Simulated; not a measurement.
# SrCl₂: n-type power factor against doping

SrCl₂, cubic, space group Fm3̄m (No. 225); a = 6.799 Å, at 600 K. The bands were computed in Quantum ESPRESSO with LDA on 14 × 14 × 14 k-points. The Boltzmann equation is solved for rigid bands with a constant relaxation time τ. The cell was relaxed with the same functional.

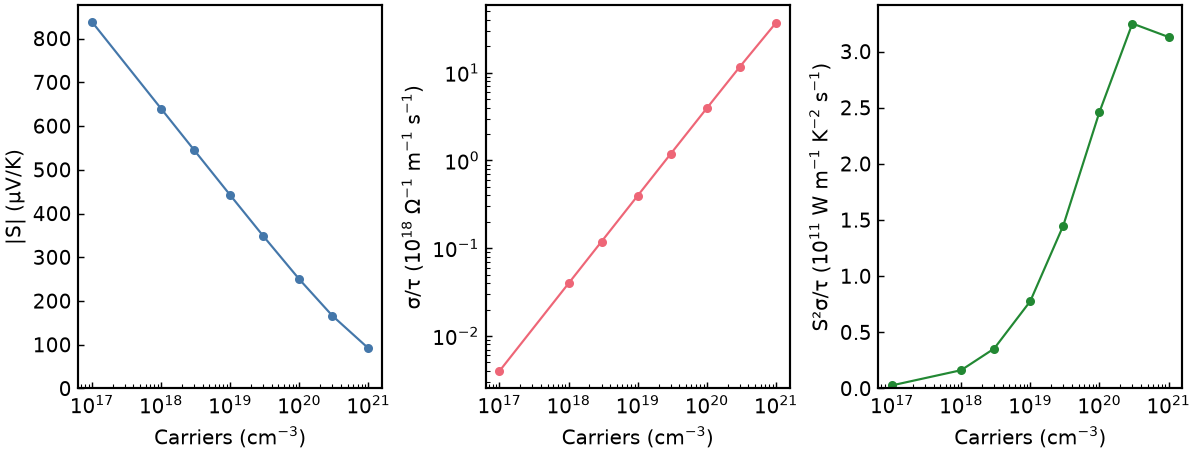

More electrons conduct better but lower |S|; S²σ weighs the two. Of the dopings shown, 3 × 10²⁰ cm⁻³ gives the largest S²σ/τ, 3.25 × 10¹¹ W m⁻¹ K⁻² s⁻¹, with |S| = 167 µV/K. To turn this into a power factor one needs τ, which these bands don't give: with τ = 10 fs it would be 32 µW cm⁻¹ K⁻². A crystal with so wide a gap can hardly be doped like this; the curves show what its bands alone would give.

Measured cost of this study's runs, whether or not they are used above (Quantum ESPRESSO's pw.x, LDA, SrCl2, 3 atoms, cutoff 40 Ry), all on 4 MPI ranks of Arm Neoverse N1, shared host:

| run | k-mesh | dense mesh | runs | wall time |
| --- | --- | --- | --- | --- |
| SCF | 4×4×4 | – | 1 | 5.9 s |
| cell relaxation | 6×6×6 | – | 1 | 49 s |
| SCF | 6×6×6 | – | 1 | 11 s |
| states at fixed density | 14×14×14 | 14×14×14 | 1 | 34 s |
| bands at fixed density | – | – | 2 | 18 to 49 s each |

Each time is that of one step. Some steps read the files of earlier runs, which need not all be listed here.

[This study's Quantum ESPRESSO runs used version 7.5.]
